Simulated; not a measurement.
Consider CuPd.

Input file:

```
crystal:
  lattice:
    - [3.0147878222, 0.0, 0.0]
    - [0.0, 3.0147878222, 0.0]
    - [0.0, 0.0, 3.0147878222]
  atoms:
    - { symbol: Cu, position: [0.0, 0.0, 0.0] }
    - { symbol: Pd, position: [0.5, 0.5, 0.5] }
basis:
  ecutwfc: 420
kpoints:
  mp_grid: { grid: [14, 14, 14] }
hamiltonian:
  xc: pbe
scf:
  occupations: { method: fermi_dirac, width: 0.15 }
output:
  forces: true
  stress: true
  eigenvalues: true
  write_density: true
  write_potential: true
  elf: true
  volumetric_format: npy
relax:
  adjacent_minimum: "off"
  f_tol: 0.001
  max_steps: 60
  cell: { stress_tol: 0.01 }
```

Run with:

```sh
dft run input.yaml --threads 1 --pin off --max-ram 2560MiB --backend cpu --events-out ev --progress --plain --runs-dir out
```

Below, planes, directions and counts refer to the conventional cell (a = 3.02 Å, b = 3.02 Å, c = 3.02 Å, α = 90.00°, β = 90.00°, γ = 90.00°).

The fields are those of the relaxed geometry.

Space group Pm-3m; computed without spin polarisation.

Level of theory: DFT PBE, scalar-relativistic, plane waves, PAW.

Q: Predict the valence pseudo-density and electron localisation function between the atoms.

A: Cu–Pd (2.61 Å): ρ is about 0.3 e/Å³ halfway; the ELF is about 0.20 at the midpoint: no localised pair shows between them.

Q: Metal or insulator at this level of theory?

A: It is gapless in this calculation (a metal or semimetal).

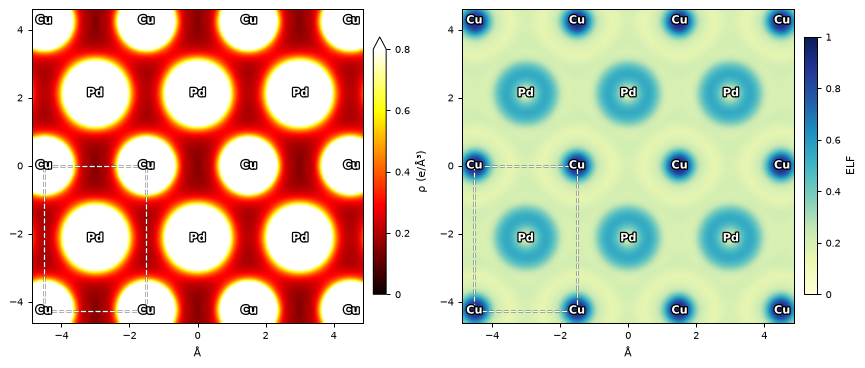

Computed valence pseudo-density and electron localisation function on the (101̄) plane of the conventional cell, in this order. 

The density is the valence pseudo-density of a PAW calculation; it isn't the true density close to the nuclei.

Cost: a run of the PBE cell relaxation behind this (2 atoms in its input) needed 69 s on one thread of Intel Xeon at 2.5 GHz (Skylake/Cascade Lake), with a peak memory of 0.4 GiB. The host was shared, so the time is rough. The program was a development build.
